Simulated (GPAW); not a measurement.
**TiB2: convergence and level of theory in optics**

Settings are changed, step by step, from a base run on TiB2.

Main program and level: GPAW 26.7.0; DFT, PBE, plane-wave PAW (GPAW data sets), scalar-relativistic, RPA, optical limit.

### 1. Starting point

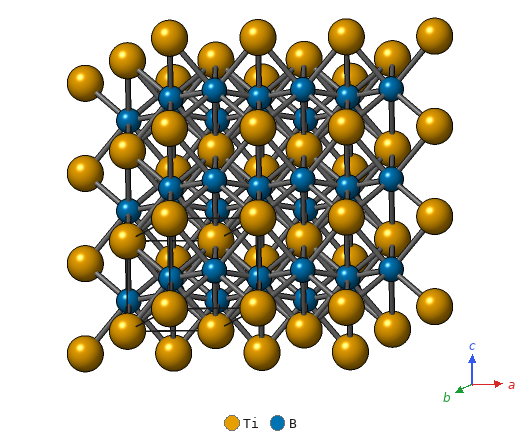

The starting structure, seen from a free direction (titanium orange, boron blue). 3×2×3 cells are drawn. Some periodic images of atoms are drawn too.

Structure file:

```
Ti B
1.0
     3.02920    0.00000    0.00000
    -1.51460    2.62336    0.00000
     0.00000    0.00000    3.22840
Ti B
1 2
Direct
  0.00000 0.00000 0.00000
  0.66667 0.33333 0.50000
  0.33333 0.66667 0.50000
```

### 2. Ground state

First the ground state: is it a metal or has it a gap?

This step: DFT, PBE, plane-wave PAW (GPAW data sets), scalar-relativistic, ground state (GPAW 26.7.0).

Input file gs.py:

```python
from ase import Atoms
from ase.dft.bandgap import bandgap
from gpaw import GPAW, PW, FermiDirac

atoms = Atoms(['Ti', 'B', 'B'],
              cell=[[3.029199999975, 0.000000000000, 0.000000000000],
                    [-1.514599999987, 2.623364153122, 0.000000000000],
                    [0.000000000000, 0.000000000000, 3.228400000000]],
              scaled_positions=[[0.000000000000, 0.000000000000, 0.000000000000],
                                [0.666666666667, 0.333333333333, 0.500000000000],
                                [0.333333333333, 0.666666666667, 0.500000000000]],
              pbc=[True, True, True])
atoms.calc = GPAW(mode=PW(400), xc='PBE', kpts={'size': (8, 8, 7), 'gamma': True},
                  occupations=FermiDirac(0.05), maxiter=150, txt='gs.txt')
print('energy (eV)', atoms.get_potential_energy())
print('Fermi level (eV)', atoms.calc.get_fermi_level())
print('valence electrons', atoms.calc.get_number_of_electrons())
print('gap (eV)', bandgap(atoms.calc, output=None)[0])
print('direct gap (eV)', bandgap(atoms.calc, direct=True, output=None)[0])
atoms.calc.write('gs.gpw')
```

The run is started by

```
> OMP_NUM_THREADS=1 python gs.py
```

Numbers of over 12 decimals in the logs are rounded to 6 here.

Log:

```text
__  _  _
 | _ |_)|_||  |
 |__||  | ||/\| - 26.7.0

Versions:
  Python: 3.12.14
  ASE:    3.29.0
  Numpy:  2.5.5
  Scipy:  1.18.1
  Libxc:  7.0.0

Input parameters:
  mode=PW(ecut=400.0),
  kpts=MonkhorstPack(size=(8, 8, 7), gamma=True),
  maxiter=150,
  occupations=Occupations(name='fermi-dirac', width=0.05, fixmagmom=False),
  xc=XC(name='PBE')

Diagonalizing LCAO Hamiltonian
Converting LCAO to pw mode

         B  B

[...]
| band index |      eig [eV] | occ [0-2] |
|          0 |       -45.458 |     2.000 |
|          1 |       -21.826 |     2.000 |
|          2 |       -21.506 |     2.000 |
[...]
|         13 |        17.240 |     0.000 |
|         14 |        17.240 |     0.000 |

No gap
No difference between direct/indirect transitions

--- standard output ---
energy (eV) -23.140422
Fermi level (eV) 11.539985
valence electrons 18.0
gap (eV) 0.0
direct gap (eV) 0.0
[key lines of the parts left out:]
Converged in 9 steps
Free energy:     -23.140712
dipole moment: (-4.823833, -8.355123, -10.282095)  # |e|*Ang
```

Elapsed: 4.1 s, on 1 thread of Intel Xeon 6975P-C (Granite Rapids), shared host; peak memory 0.13 GiB.

This step gave:

| Property | Result |
| --- | --- |
| energy | -23.14 eV |
| Fermi energy | 11.54 eV |
| electrons | 18 |

There are states at the Fermi level within the smearing, so the occupations stay smeared and the carriers get a Drude term.

### 3. Dielectric function, RPA

Transitions between filled and empty bands, summed over the zone, give the optical response, so mesh, band count and broadening shape it.

The induced potential is part of this response.

This step: DFT, PBE, plane-wave PAW (GPAW data sets), scalar-relativistic, RPA, optical limit (GPAW 26.7.0).

Input file df.py:

```python
from gpaw.response.df import DielectricFunction

df = DielectricFunction('full.gpw', frequencies={'type': 'nonlinear', 'domega0': 0.03, 'omega2': 8},
                        ecut=80,
                        eta=0.1,
                        nbands=25,
                        rate=0.1,
                        txt='df.txt')
for direction in ['x', 'z']:
    df.get_dielectric_function(xc='RPA', direction=direction, filename=f'df_{direction}.csv')
```

The run is started by

```
> OMP_NUM_THREADS=1 python df.py
```

Log:

```text
Using integrator: PointIntegrator
NonLinearFrequencyDescriptor(from 0.000 to 87.150 eV, 528 points)
Nonperiodic BCs:  [False False False]
Using integrator: PointIntegrator
NonLinearFrequencyDescriptor(from 0.000 to 87.150 eV, 528 points)
Nonperiodic BCs:  [False False False]
Using integrator: PointIntegrator

Calculating chi0 body with:
    Ground state adapter containing:
    Number of spins: 1
    Number of kpoints: 5832
    Number of irreducible kpoints: 370
    Number of completely occupied states: 6
    Number of partially occupied states: 12

[...]
Integral kind: spectral function wings

Calculating drude chi0 with:
    Number of frequency points:528
    Plasma frequency decay rate: 0.1 eV

    Ground state adapter containing:
    Number of spins: 1
    Number of kpoints: 5832
    Number of irreducible kpoints: 370
    Number of completely occupied states: 6
    Number of partially occupied states: 12

Symmetries of q_c:
    Direct symmetries (Uq -> q): 24
    Indirect symmetries (TUq -> q): 0
In total 24 allowed symmetries.

370 groups of equivalent kpoints. 93.655693% reduction.

Integral kind: intraband
Plasma frequency:
[[3.28-0.j 0.  +0.j 0.  +0.j]
 [0.  +0.j 3.28-0.j 0.  +0.j]
 [0.  +0.j 0.  +0.j 2.82+0.j]]
```

Run time: 12 s. Hardware: 1 thread; peak memory 0.31 GiB.

Sum at mesh points, not converged in k. Table of Im ε by photon energy; read off at these points:

```csv
photon energy (eV),E ∥ x,E ∥ z
1.0,43.4,32.9
1.6,26.8,28.8
2.0,19.5,25.1
3.0,12.4,15.5
4.0,9.13,11.3
5.0,5.76,10.2
6.0,7.18,7.34
7.0,6.31,6.24
8.0,7.79,9.79
9.0,5.52,4.36
10.0,5.47,2.79
11.0,4.81,3.20
12.0,4.68,2.87
13.0,3.21,2.05
14.0,2.18,1.29
15.0,1.42,1.11
16.0,1.29,0.990
17.0,0.895,0.773
18.0,0.678,0.683
19.0,0.593,0.691
```

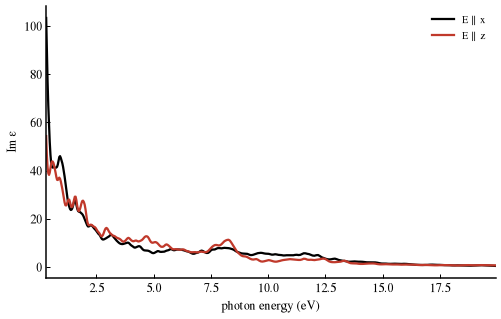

Im ε against photon energy.

The most distinct maxima of the Im ε (E ∥ x) lie at 0.91 and 1.56 eV, the highest at 0.911 eV. 

### 4. Tetrahedron sum

Another way to do the sum over the zone.

Edit df.py of step 3 so:

```diff
@@ -6,5 +6,6 @@
                         nbands=25,
+                        integrationmode='tetrahedron integration',
                         rate=0.1,
                         txt='df.txt')
-for direction in ['x', 'z']:
+for direction in ['x']:
     df.get_dielectric_function(xc='RPA', direction=direction, filename=f'df_{direction}.csv')
```

The run is started by

```
> OMP_NUM_THREADS=1 python df.py
```

Log:

```text
Using integrator: TetrahedronIntegrator
NonLinearFrequencyDescriptor(from 0.000 to 87.150 eV, 528 points)
Nonperiodic BCs:  [False False False]
Using integrator: TetrahedronIntegrator
NonLinearFrequencyDescriptor(from 0.000 to 87.150 eV, 528 points)
Nonperiodic BCs:  [False False False]
Using integrator: TetrahedronIntegrator

Calculating chi0 body with:
    Ground state adapter containing:
    Number of spins: 1
    Number of kpoints: 5832
    Number of irreducible kpoints: 370
    Number of completely occupied states: 6
    Number of partially occupied states: 12

[...]
In total 24 allowed symmetries.

370 groups of equivalent kpoints. 93.655693% reduction.

Calculating drude chi0 with:
    Number of frequency points:528
    Plasma frequency decay rate: 0.1 eV

    Ground state adapter containing:
    Number of spins: 1
    Number of kpoints: 5832
    Number of irreducible kpoints: 370
    Number of completely occupied states: 6
    Number of partially occupied states: 12

Symmetries of q_c:
    Direct symmetries (Uq -> q): 24
    Indirect symmetries (TUq -> q): 0
In total 24 allowed symmetries.

370 groups of equivalent kpoints. 93.655693% reduction.

Plasma frequency:
[[1.77+0.j 0.  +0.j 0.  +0.j]
 [0.  +0.j 1.77+0.j 0.  +0.j]
 [0.  +0.j 0.  +0.j 2.31+0.j]]
```

It took 11 s on 1 thread; peak memory 0.31 GiB.

The tetrahedron sum gives smoother curves; where it departs from the point sum, at least one of the two isn't converged on this mesh.

The Im ε has structure finer than the step of the table below, so its rows give means over 2 eV, whole bins alone (the curve runs from 0.305 to 19.9 eV). Peaks (eV: height): tetrahedron sum 0.9: 51.3.

The runs together. The Im ε by photon energy; means over each step:

```csv
photon energy (eV),base run,tetrahedron sum
2,20.9,28.3
4,9.16,8.12
6,6.53,6.02
8,6.88,7.46
10,5.24,3.96
12,4.48,4.19
14,2.15,2.66
16,1.14,1.24
18,0.723,0.729
```

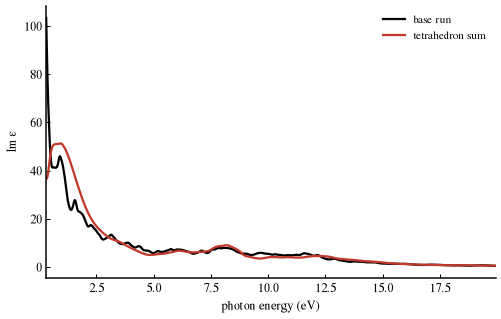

Im ε against photon energy.

### 5. Carrier damping, 0.01 eV

The Drude term's damping is changed.

Edit df.py of step 4 so:

```diff
@@ -6,4 +6,3 @@
                         nbands=25,
-                        integrationmode='tetrahedron integration',
-                        rate=0.1,
+                        rate=0.01,
                         txt='df.txt')
```

The run is started by

```
> OMP_NUM_THREADS=1 python df.py
```

Log:

```text
Using integrator: PointIntegrator
NonLinearFrequencyDescriptor(from 0.000 to 87.150 eV, 528 points)
Nonperiodic BCs:  [False False False]
Using integrator: PointIntegrator
NonLinearFrequencyDescriptor(from 0.000 to 87.150 eV, 528 points)
Nonperiodic BCs:  [False False False]
Using integrator: PointIntegrator

Calculating chi0 body with:
    Ground state adapter containing:
    Number of spins: 1
    Number of kpoints: 5832
    Number of irreducible kpoints: 370
    Number of completely occupied states: 6
    Number of partially occupied states: 12

[...]
Integral kind: spectral function wings

Calculating drude chi0 with:
    Number of frequency points:528
    Plasma frequency decay rate: 0.01 eV

    Ground state adapter containing:
    Number of spins: 1
    Number of kpoints: 5832
    Number of irreducible kpoints: 370
    Number of completely occupied states: 6
    Number of partially occupied states: 12

Symmetries of q_c:
    Direct symmetries (Uq -> q): 24
    Indirect symmetries (TUq -> q): 0
In total 24 allowed symmetries.

370 groups of equivalent kpoints. 93.655693% reduction.

Integral kind: intraband
Plasma frequency:
[[3.28-0.j 0.  +0.j 0.  +0.j]
 [0.  +0.j 3.28-0.j 0.  +0.j]
 [0.  +0.j 0.  +0.j 2.82+0.j]]
```

The job ended after 12 s (1 thread; peak memory 0.3 GiB).

The Im ε has structure finer than the step of the table below, so its rows give means over 1 eV, whole bins alone (the curve runs from 0.305 to 19.9 eV). Peaks (eV: height): carrier damping, 0.01 eV 0.9: 43.5.

The runs together. Table of Im ε by photon energy; means over each step:

```
photon energy (eV)  base run  carrier damping, 0.01 eV
                 1      36.6                      33.4
                 2      20.2                      20.0
                 3      12.2                      12.2
                 4      9.04                      9.01
                 5      6.43                      6.42
                 6      6.99                      6.98
                 7      6.08                      6.07
                 8      7.61                      7.60
                 9      5.63                      5.63
                10      5.44                      5.44
                11      4.93                      4.92
                12      4.83                      4.83
                13      2.95                      2.95
                14      2.12                      2.12
                15      1.54                      1.54
                16      1.19                      1.19
                17     0.884                     0.883
                18     0.706                     0.705
                19     0.620                     0.619
```

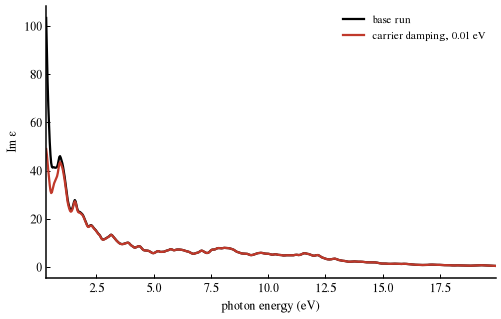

Im ε, plotted against photon energy.

### 6. ALDA kernel

The adiabatic LDA kernel adds short-range exchange and correlation to the response; in crystals it binds no excitons.

This step: DFT, PBE, plane-wave PAW (GPAW data sets), scalar-relativistic, linear-response TDDFT with the ALDA kernel, optical limit (GPAW 26.7.0).

Input file df.py:

```python
from gpaw.response.df import DielectricFunction

df = DielectricFunction('full.gpw', frequencies={'type': 'nonlinear', 'domega0': 0.03, 'omega2': 8},
                        ecut=80,
                        eta=0.1,
                        nbands=25,
                        rate=0.1,
                        txt='df.txt')
for direction in ['x']:
    df.get_dielectric_function(xc='ALDA', direction=direction, filename=f'df_{direction}.csv')
```

The run is started by

```
> OMP_NUM_THREADS=1 python df.py
```

Log:

```text
Using integrator: PointIntegrator
NonLinearFrequencyDescriptor(from 0.000 to 87.150 eV, 528 points)
Nonperiodic BCs:  [False False False]
Using integrator: PointIntegrator
NonLinearFrequencyDescriptor(from 0.000 to 87.150 eV, 528 points)
Nonperiodic BCs:  [False False False]
Using integrator: PointIntegrator

Calculating chi0 body with:
    Ground state adapter containing:
    Number of spins: 1
    Number of kpoints: 5832
    Number of irreducible kpoints: 370
    Number of completely occupied states: 6
    Number of partially occupied states: 12

[...]
Integral kind: spectral function wings

Calculating drude chi0 with:
    Number of frequency points:528
    Plasma frequency decay rate: 0.1 eV

    Ground state adapter containing:
    Number of spins: 1
    Number of kpoints: 5832
    Number of irreducible kpoints: 370
    Number of completely occupied states: 6
    Number of partially occupied states: 12

Symmetries of q_c:
    Direct symmetries (Uq -> q): 24
    Indirect symmetries (TUq -> q): 0
In total 24 allowed symmetries.

370 groups of equivalent kpoints. 93.655693% reduction.

Integral kind: intraband
Plasma frequency:
[[3.28-0.j 0.  +0.j 0.  +0.j]
 [0.  +0.j 3.28-0.j 0.  +0.j]
 [0.  +0.j 0.  +0.j 2.82+0.j]]
```

Elapsed: 15 s, on 1 thread; peak memory 0.53 GiB.

The runs together. Table of Im ε by photon energy; read off at these points:

```csv
photon energy (eV),base run,ALDA kernel
1.0,43.4,43.5
1.6,26.8,27.0
2.0,19.5,19.7
3.0,12.4,12.6
4.0,9.13,9.31
5.0,5.76,5.96
6.0,7.18,7.51
7.0,6.31,6.52
8.0,7.79,7.98
9.0,5.52,5.60
10.0,5.47,5.69
11.0,4.81,5.07
12.0,4.68,4.73
13.0,3.21,3.14
14.0,2.18,2.16
15.0,1.42,1.37
16.0,1.29,1.23
17.0,0.895,0.874
18.0,0.678,0.641
19.0,0.593,0.577
```

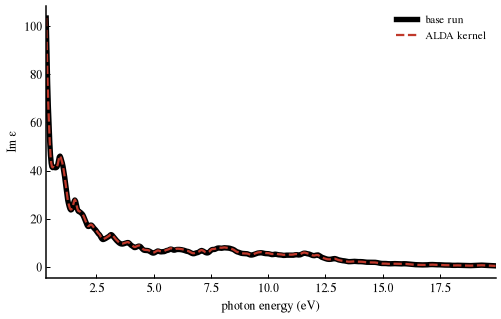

Im ε, plotted against photon energy.

### 7. Outcome

In words: The carriers' damping of 0.1 eV is typed, not computed; it shapes the response at the lowest energies. In this version of GPAW the matrix elements of the optical limit are incomplete, which can lower ε − 1 by up to a tenth where first-row anions or d states rule, and shift it by more in d metals. GPAW's carrier term has the form −ωp²/(ω + i·rate)², which damps like twice the rate and fails at low energy, so the curves leave the lowest energies out. In the base run the sum runs over mesh points 0.13 Å⁻¹ apart with no interpolation, so peaks are partly noise of the mesh, and the Drude plasma energy, a sum over the Fermi surface, isn't converged.

[Machine, clock and banner lines and Python warnings are left out of the logs.]

[Logs are printed without paths, hosts, clocks, repeated set-up lines and the standing remarks that a program may print on its own settings, such as how far it seeks lower states.]

[Hosts, paths, dates, database ids (printed as entryN), source tags and the programs' standing remarks are cut or masked in the printed files.]
